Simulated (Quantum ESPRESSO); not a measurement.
## How BeS (F-43m) screens a charge (Quantum ESPRESSO)

Aim: the relaxed cell of BeS (F-43m) and its electronic and static dielectric tensors, which screen a charged defect from its periodic copies.

Main program and level: Quantum ESPRESSO 7.5; Quantum ESPRESSO plane-wave DFT, PBEsol, GBRV 1.5 PBEsol potentials.

### 1. Set-up

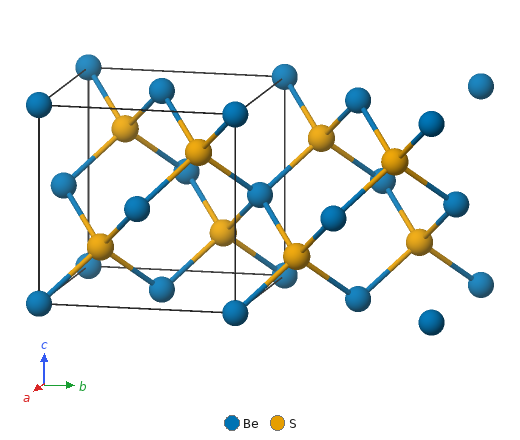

The starting structure, seen slightly off an axis (beryllium blue, sulfur orange). 1×2×1 cells are drawn. This picture shows the conventional cell, with its axes. Bonds to atoms that aren't drawn are left out. Some periodic images of atoms are drawn too.

### 2. Relaxing cell and atoms

Linear response needs a structure at rest, so cell and atoms are relaxed first, and a last SCF run takes the basis of the final cell.

pw.in

```
&CONTROL
  calculation = 'vc-relax'
  prefix = 'pwscf'
  outdir = './tmp'
  pseudo_dir = './pseudo'
  tprnfor = .true.
  tstress = .true.
  disk_io = 'low'
  nstep = 70
  forc_conv_thr = 0.00019
  etot_conv_thr = 0.0001
/
&SYSTEM
  ibrav = 0
  nat = 2
  ntyp = 2
  ecutwfc = 40
  ecutrho = 324
  nbnd = 9
  occupations = 'fixed'
/
&ELECTRONS
  conv_thr = 2d-09
  electron_maxstep = 100
  mixing_beta = 0.5
/
&IONS
  ion_dynamics = 'bfgs'
/
&CELL
  press_conv_thr = 0.3
/
ATOMIC_SPECIES
Be     9.0122 be_pbesol_v1.4.uspp.F.UPF
S     32.0600 s_pbesol_v1.4.uspp.F.UPF
CELL_PARAMETERS angstrom
   0.0000000000    2.4351516000    2.4351516000
   2.4351516000    0.0000000000    2.4351516000
   2.4351516000    2.4351516000    0.0000000000
ATOMIC_POSITIONS crystal
Be     0.0000000000    0.0000000000    0.0000000000
S      0.2500000000    0.2500000000    0.2500000000
K_POINTS automatic
9 9 9 0 0 0
```

Launch:

```sh
$ OMP_NUM_THREADS=1 mpirun -n 8 pw.x -nk 8 -in pw.in > pw.out
```

The log of the run:

```text
[shortened: banners, details of potentials and solvers, and blank lines are left out]
     Message from routine setup:
     using ibrav=0 with symmetry is DISCOURAGED, use correct ibrav instead
     K-points division:     npool     =       8
     G-vector sticks info
     bravais-lattice index     =            0
     lattice parameter (alat)  =       6.5079  a.u.
     unit-cell volume          =     194.8968 (a.u.)^3
     number of atoms/cell      =            2
     number of atomic types    =            2
     number of electrons       =        10.00
     number of Kohn-Sham states=            9
     kinetic-energy cutoff     =      40.0000  Ry
     charge density cutoff     =     324.0000  Ry
     scf convergence threshold =      2.0E-09
     mixing beta               =       0.5000
     number of iterations used =            8  plain     mixing
     energy convergence thresh.=      1.0E-04
     force convergence thresh. =      1.9E-04
     press convergence thresh. =      3.0E-01
     Exchange-correlation= SLA  PW   PSX  PSC
                           (   1   4  10   8   0   0   0)
     nstep                     =           70
     crystal axes: (cart. coord. in units of alat)
               a(1) = (   0.000000   0.707107   0.707107 )
               a(2) = (   0.707107   0.000000   0.707107 )
               a(3) = (   0.707107   0.707107   0.000000 )
     PseudoPot. # 1 for Be read from file:
     be_pbesol_v1.4.uspp.F.UPF
     Pseudo is Ultrasoft, Zval =  4.0
[...]
PseudoPot. # 2 for S  read from file:
     s_pbesol_v1.4.uspp.F.UPF
     Pseudo is Ultrasoft + core correction, Zval =  6.0
[...]
atomic species   valence    mass     pseudopotential
     Be                4.00     9.01220     Be( 1.00)
     S                 6.00    32.06000     S ( 1.00)
     24 Sym. Ops. (no inversion) found
     site n.     atom                  positions (alat units)
         1        Be     tau(   1) = (   0.0000000   0.0000000   0.0000000  )
         2        S      tau(   2) = (   0.3535534   0.3535534   0.3535534  )
     number of k points=    35
                       cart. coord. in units 2pi/alat
        k(    1) = (   0.0000000   0.0000000   0.0000000), wk =   0.0027435
        k(    2) = (   0.0785674   0.0785674  -0.0785674), wk =   0.0219479
[...]
Dense  grid:    19195 G-vectors     FFT dimensions: (  40,  40,  40)
     Smooth grid:     6615 G-vectors     FFT dimensions: (  27,  27,  27)
     starting charge       9.9998, renormalised to      10.0000
     Self-consistent Calculation
     iteration #  1     ecut=    40.00 Ry     beta= 0.50
     total energy              =     -52.27066115 Ry
     estimated scf accuracy    <       0.04054844 Ry
     iteration #  2     ecut=    40.00 Ry     beta= 0.50
[...]
total energy              =     -52.27153477 Ry
     estimated scf accuracy    <          3.1E-09 Ry
     iteration #  8     ecut=    40.00 Ry     beta= 0.50
[...]
k = 0.0000 0.0000 0.0000 (   869 PWs)   bands (ev):
   -92.6632  -8.2998   5.3257   5.3257   5.3257  10.9252  10.9252  10.9252
[...]
k = 0.0786 0.0786-0.0786 (   854 PWs)   bands (ev):
   -92.6629  -8.1603   4.3337   5.1661   5.1661  10.7876  11.2113  11.2113
[...]
[... the bands of further k-points are left out ...]
     highest occupied, lowest unoccupied level (ev):     5.3257    8.3773
!    total energy              =     -52.27153477 Ry
     estimated scf accuracy    <          2.0E-10 Ry
[...]
convergence has been achieved in   8 iterations
     Forces acting on atoms (cartesian axes, Ry/au):
     atom    1 type  1   force =    -0.00000000    0.00000000   -0.00000000
     atom    2 type  2   force =     0.00000000   -0.00000000    0.00000000
     Total force =     0.000000     Total SCF correction =     0.000000
          total   stress  (Ry/bohr**3)                   (kbar)     P=      -19.59
  -0.00013314   0.00000000   0.00000000          -19.59        0.00        0.00
   0.00000000  -0.00013314  -0.00000000            0.00      -19.59       -0.00
[...]
number of scf cycles    =   1
     number of bfgs steps    =   0
     enthalpy           new  =     -52.2715347729 Ry
     new trust radius        =       0.0092933313 bohr
[...]
new unit-cell volume =    192.95713 a.u.^3 (    28.59330 Ang^3 )
[...]
CELL_PARAMETERS (angstrom)
   0.000000000   2.427046374   2.427046374
   2.427046374  -0.000000000   2.427046374
[...]
ATOMIC_POSITIONS (crystal)
Be               0.0000000000       -0.0000000000        0.0000000000
S                0.2500000000        0.2500000000        0.2500000000
[...]
Self-consistent Calculation
[...]
k = 0.0000 0.0000 0.0000 (   869 PWs)   bands (ev):
[...]
k = 0.0791 0.0791-0.0791 (   854 PWs)   bands (ev):
[...]
[... the bands of further k-points are left out ...]
     highest occupied, lowest unoccupied level (ev):     5.5685    8.5759
!    total energy              =     -52.27180330 Ry
[...]
convergence has been achieved in   6 iterations
     Forces acting on atoms (cartesian axes, Ry/au):
[...]
Total force =     0.000000     Total SCF correction =     0.000000
          total   stress  (Ry/bohr**3)                   (kbar)     P=        0.28
[...]
bfgs converged in   3 scf cycles and   2 bfgs steps
[...]
End of BFGS Geometry Optimization
     Final enthalpy           =     -52.2718032970 Ry
[...]
new unit-cell volume =    190.87595 a.u.^3 (    28.28490 Ang^3 )
[...]
CELL_PARAMETERS (angstrom)
[...]
ATOMIC_POSITIONS (crystal)
[...]
Self-consistent Calculation
[...]
End of self-consistent calculation
          k = 0.0000 0.0000 0.0000 (   869 PWs)   bands (ev):
   -92.3578  -8.1974   5.5685   5.5685   5.5685  11.1586  11.1586  11.1586
    11.3477
          k = 0.0791 0.0791-0.0791 (   833 PWs)   bands (ev):
   -92.3573  -8.0540   4.5567   5.4034   5.4034  11.0811  11.4526  11.4526
    12.4448
     [... the bands of further k-points are left out ...]
     highest occupied, lowest unoccupied level (ev):     5.5685    8.5759
!    total energy              =     -52.27176019 Ry
[...]
The total energy is the sum of the following terms:
     one-electron contribution =     -16.51413501 Ry
     hartree contribution      =       7.90245660 Ry
     xc contribution           =     -13.36341084 Ry
     ewald contribution        =     -30.29667095 Ry
     convergence has been achieved in  10 iterations
     Forces acting on atoms (cartesian axes, Ry/au):
     atom    1 type  1   force =    -0.00000000    0.00000000    0.00000000
     atom    2 type  2   force =     0.00000000   -0.00000000   -0.00000000
     Total force =     0.000000     Total SCF correction =     0.000000
          total   stress  (Ry/bohr**3)                   (kbar)     P=       -0.03
  -0.00000022   0.00000000   0.00000000           -0.03        0.00        0.00
   0.00000000  -0.00000022  -0.00000000            0.00       -0.03       -0.00
[...]
JOB DONE.
```

Elapsed: 5.2 s, on 8 MPI ranks of Arm Neoverse V2, shared host; peak memory 0.52 GiB.

The volume goes from 28.88 to 28.28 Å³, a change of -2.1 %.

### 3. Response to a field and to displacements

After an SCF run on the relaxed cell, ph.x solves the response to a uniform field (electronic tensor, Born charges) and to each displacement at the zone centre; dynmat.x imposes the sum rule and adds the polar modes' share, which gives the static tensor.

pw.in

```
&CONTROL
  calculation = 'scf'
  prefix = 'pwscf'
  outdir = './tmp'
  pseudo_dir = './pseudo'
  tprnfor = .true.
  disk_io = 'low'
/
&SYSTEM
  ibrav = 0
  nat = 2
  ntyp = 2
  ecutwfc = 40
  ecutrho = 324
  nbnd = 9
  occupations = 'fixed'
/
&ELECTRONS
  conv_thr = 2d-09
  electron_maxstep = 100
  mixing_beta = 0.5
/
ATOMIC_SPECIES
Be     9.0122 be_pbesol_v1.4.uspp.F.UPF
S     32.0600 s_pbesol_v1.4.uspp.F.UPF
CELL_PARAMETERS angstrom
   0.0000000000    2.4182868612    2.4182868612
   2.4182868612    0.0000000000    2.4182868612
   2.4182868612    2.4182868612    0.0000000000
ATOMIC_POSITIONS crystal
Be     0.0000000000    0.0000000000    0.0000000000
S      0.2500000000    0.2500000000    0.2500000000
K_POINTS automatic
8 8 8 0 0 0
```

ph.in

```
dielectric tensors
&INPUTPH
  prefix = 'pwscf'
  outdir = './tmp'
  tr2_ph = 1d-15
  epsil = .true.
  trans = .true.
  fildyn = 'dyn'
  alpha_mix(1) = 0.5
/
0.0 0.0 0.0
```

dynmat.in

```
&INPUT
  fildyn = 'dyn'
  asr = 'crystal'
  lperm = .true.
/
```

Launch:

```sh
$ OMP_NUM_THREADS=1 mpirun -n 8 pw.x -nk 8 -in pw.in > pw.out
$ OMP_NUM_THREADS=1 mpirun -n 8 ph.x -nk 8 -in ph.in > ph.out
$ OMP_NUM_THREADS=1 dynmat.x -in dynmat.in > dynmat.out
```

The log of the run:

```text
[shortened: banners, details of potentials and solvers, and blank lines are left out]
[banner, memory and clock lines left out]
     ./tmp/pwscf.save/
     IMPORTANT: XC functional enforced from input :
     Exchange-correlation= PBESOL
                           (   1   4  10   8   0   0   0)
     Any further DFT definition will be discarded
     Please, verify this is what you really want
     G-vector sticks info
     Number and degeneracy of irreps per q-point
       N         xq(1)         xq(2)         xq(3)   N irreps
       1   0.000000000   0.000000000   0.000000000       2
        3   3
     Calculation of q =    0.0000000   0.0000000   0.0000000
     dielectric tensors
     bravais-lattice index     =            0
     lattice parameter (alat)  =       6.4628  a.u.
     unit-cell volume          =     190.8754 (a.u.)^3
     number of atoms/cell      =            2
     number of atomic types    =            2
     kinetic-energy cut-off    =      40.0000  Ry
     charge density cut-off    =     324.0000  Ry
     convergence threshold     =      1.0E-15
     beta                      =       0.5000
     number of iterations used =            4
     Exchange-correlation= PBESOL
                           (   1   4  10   8   0   0   0)
     crystal axes: (cart. coord. in units of alat)
               a(1) = (  0.0000  0.7071  0.7071 )
               a(2) = (  0.7071  0.0000  0.7071 )
               a(3) = (  0.7071  0.7071  0.0000 )
     Atoms inside the unit cell:
     site n.  atom      mass           positions (alat units)
        1  Be      9.0122   tau(    1) = (    0.00000    0.00000    0.00000  )
        2  S      32.0600   tau(    2) = (    0.35355    0.35355    0.35355  )
     Computing dynamical matrix for
                    q = (   0.0000000   0.0000000   0.0000000 )
     25 Sym.Ops. (with q -> -q+G )
     G cutoff =  342.7904  (  18883 G-vectors)     FFT grid: ( 40, 40, 40)
     G cutoff =  169.2792  (   6423 G-vectors)  smooth grid: ( 25, 25, 25)
     number of k points=    29
                       cart. coord. in units 2pi/alat
        k(    1) = (   0.0000000   0.0000000   0.0000000), wk =   0.0039062
        k(    2) = (   0.0883883   0.0883883  -0.0883883), wk =   0.0312500
[...]
PseudoPot. # 1 for Be read from file:
     be_pbesol_v1.4.uspp.F.UPF
     Pseudo is Ultrasoft, Zval =  4.0
[...]
PseudoPot. # 2 for S  read from file:
     s_pbesol_v1.4.uspp.F.UPF
     Pseudo is Ultrasoft + core correction, Zval =  6.0
[...]
Mode symmetry, T_d (-43m)  point group:
     Electric field:
     Dielectric constant
     Born effective charges as d Force / d E
     Atomic displacements:
     There are    2 irreducible representations
     Representation     1      3 modes -  To be done
     Representation     2      3 modes -  To be done
     Alpha used in Ewald sum =   2.8000
     Electric Fields Calculation
      thresh= 1.000E-02 alpha_mix =  0.500 |ddv_scf|^2 =  1.783E-07
      thresh= 4.222E-05 alpha_mix =  0.500 |ddv_scf|^2 =  3.845E-09
      thresh= 6.201E-06 alpha_mix =  0.500 |ddv_scf|^2 =  4.556E-10
      thresh= 2.134E-06 alpha_mix =  0.500 |ddv_scf|^2 =  1.507E-12
      thresh= 1.228E-07 alpha_mix =  0.500 |ddv_scf|^2 =  2.604E-14
      thresh= 1.614E-08 alpha_mix =  0.500 |ddv_scf|^2 =  8.939E-16
     End of electric fields calculation
          Dielectric constant in cartesian axis
          (       5.416070671       0.000000000       0.000000000 )
          (       0.000000000       5.416070671       0.000000000 )
          (       0.000000000       0.000000000       5.416070671 )
          Effective charges (d Force / dE) in cartesian axis without acoustic sum rule applied (asr)
           atom    1  Be    Mean Z*:        1.62396
      Ex  (        1.62396       -0.00000       -0.00000 )
      Ey  (       -0.00000        1.62396       -0.00000 )
      Ez  (       -0.00000       -0.00000        1.62396 )
           atom    2  S     Mean Z*:       -1.58881
      Ex  (       -1.58881        0.00000        0.00000 )
      Ey  (        0.00000       -1.58881        0.00000 )
      Ez  (        0.00000       -0.00000       -1.58881 )
          Effective charges Sum: Mean:        0.03515
              0.03515        0.00000        0.00000
              0.00000        0.03515       -0.00000
[...]
Effective charges (d Force / dE) in cartesian axis with asr applied:
           atom    1  Be    Mean Z*:        1.60639
      E*x (        1.60639       -0.00000       -0.00000 )
      E*y (       -0.00000        1.60639       -0.00000 )
      E*z (       -0.00000       -0.00000        1.60639 )
           atom    2  S     Mean Z*:       -1.60639
      E*x (       -1.60639        0.00000        0.00000 )
      E*y (        0.00000       -1.60639        0.00000 )
      E*z (        0.00000        0.00000       -1.60639 )
     Representation #   1 modes #   1   2   3
     Self-consistent Calculation
[...]
Self-consistent Calculation
      thresh= 1.000E-02 alpha_mix =  0.500 |ddv_scf|^2 =  2.161E-07
      thresh= 4.649E-05 alpha_mix =  0.500 |ddv_scf|^2 =  3.006E-08
      thresh= 1.734E-05 alpha_mix =  0.500 |ddv_scf|^2 =  6.113E-10
      thresh= 2.472E-06 alpha_mix =  0.500 |ddv_scf|^2 =  2.309E-11
      thresh= 4.805E-07 alpha_mix =  0.500 |ddv_scf|^2 =  4.223E-13
      thresh= 6.498E-08 alpha_mix =  0.500 |ddv_scf|^2 =  3.167E-15
      thresh= 5.627E-09 alpha_mix =  0.500 |ddv_scf|^2 =  4.313E-16
     End of self-consistent calculation
     Convergence has been achieved
     Number of q in the star =    1
     List of q in the star:
          1   0.000000000   0.000000000   0.000000000
          Dielectric constant in cartesian axis
          (       5.416070671       0.000000000       0.000000000 )
          (       0.000000000       5.416070671       0.000000000 )
          (       0.000000000       0.000000000       5.416070671 )
          Effective charges (d Force / dE) in cartesian axis without acoustic sum rule applied (asr)
           atom    1  Be    Mean Z*:        1.62396
      Ex  (        1.62396       -0.00000       -0.00000 )
      Ey  (       -0.00000        1.62396       -0.00000 )
      Ez  (       -0.00000       -0.00000        1.62396 )
           atom    2  S     Mean Z*:       -1.58881
      Ex  (       -1.58881        0.00000        0.00000 )
      Ey  (        0.00000       -1.58881        0.00000 )
      Ez  (        0.00000       -0.00000       -1.58881 )
          Effective charges Sum: Mean:        0.03515
              0.03515        0.00000        0.00000
              0.00000        0.03515       -0.00000
[...]
Effective charges (d Force / dE) in cartesian axis with asr applied:
           atom    1  Be    Mean Z*:        1.60639
      E*x (        1.60639       -0.00000       -0.00000 )
      E*y (       -0.00000        1.60639       -0.00000 )
      E*z (       -0.00000       -0.00000        1.60639 )
           atom    2  S     Mean Z*:       -1.60639
      E*x (       -1.60639        0.00000        0.00000 )
      E*y (        0.00000       -1.60639        0.00000 )
      E*z (        0.00000        0.00000       -1.60639 )
     Diagonalizing the dynamical matrix
     q = (    0.000000000   0.000000000   0.000000000 )
 **************************************************************************
     freq (    1) =      -0.895253 [THz] =     -29.862439 [cm-1]
     freq (    2) =      -0.895253 [THz] =     -29.862439 [cm-1]
     freq (    3) =      -0.895253 [THz] =     -29.862439 [cm-1]
     freq (    4) =      17.288009 [THz] =     576.665920 [cm-1]
     freq (    5) =      17.288009 [THz] =     576.665920 [cm-1]
     freq (    6) =      17.288009 [THz] =     576.665920 [cm-1]
 **************************************************************************
     Mode symmetry, T_d (-43m)  point group:
     freq (   1-   3) =        -29.9  [cm-1]   --> T_2  G_15 P_4   I+R
     freq (   4-   6) =        576.7  [cm-1]   --> T_2  G_15 P_4   I+R
     INITIALIZATION:
     DIELECTRIC CONSTANT AND EFFECTIVE CHARGES:
     DYNAMICAL MATRIX:
      Additional routines
```

Run time: 19 s. Hardware: 8 MPI ranks; peak memory 0.63 GiB; 2.4 min of CPU time.

dynmat.x ends with

```
# mode   [cm-1]    [THz]      IR
    1      0.00    0.0000    0.0000
    2      0.00    0.0000    0.0000
    3      0.00    0.0000    0.0000
    4    577.79   17.3216    8.4630
    5    577.79   17.3216    8.4630
    6    577.79   17.3216    8.4630

Electronic dielectric permittivity tensor (relative, adimensional)
         5.416071    0.000000    0.000000
         0.000000    5.416071    0.000000
         0.000000    0.000000    5.416071

 ... with zone-center polar mode contributions
         7.327619    0.000000    0.000000
         0.000000    7.327619   -0.000000
         0.000000   -0.000000    7.327619
```

Electronic dielectric tensor:

```
5.42 0.00 0.00
0.00 5.42 0.00
0.00 0.00 5.42
```

Static dielectric tensor:

```
7.33 0.00 0.00
0.00 7.33 0.00
0.00 0.00 7.33
```

Optical modes at the zone centre without the long-range field (cm⁻¹): 578, 578, 578.

### 4. What came out

- electronic dielectric constant, mean: 5.42
- static dielectric constant, mean: 7.33
- lowest optical mode: 578 cm⁻¹
- highest optical mode without the long-range field: 578 cm⁻¹

The electrons alone screen by 5.42 on average and the ions raise this to 7.33, so the ions give 26 % of the static constant. All optical modes are real, so the cell is stable against zone-centre distortions; other wavevectors weren't tested. Before the sum rule the lowest modes stood at -30 cm⁻¹, a measure of the numerical error of soft modes. A semilocal functional tends to give too large an electronic constant, the mesh wasn't converged for it, and all is harmonic and at 0 K.

[Logs are printed without paths, hosts, clocks, repeated set-up lines and the standing remarks that a program may print on its own settings, such as how far it seeks lower states.]

[Hosts, paths, dates, database ids (printed as entryN), source tags and the programs' standing remarks are cut or masked in the printed files.]
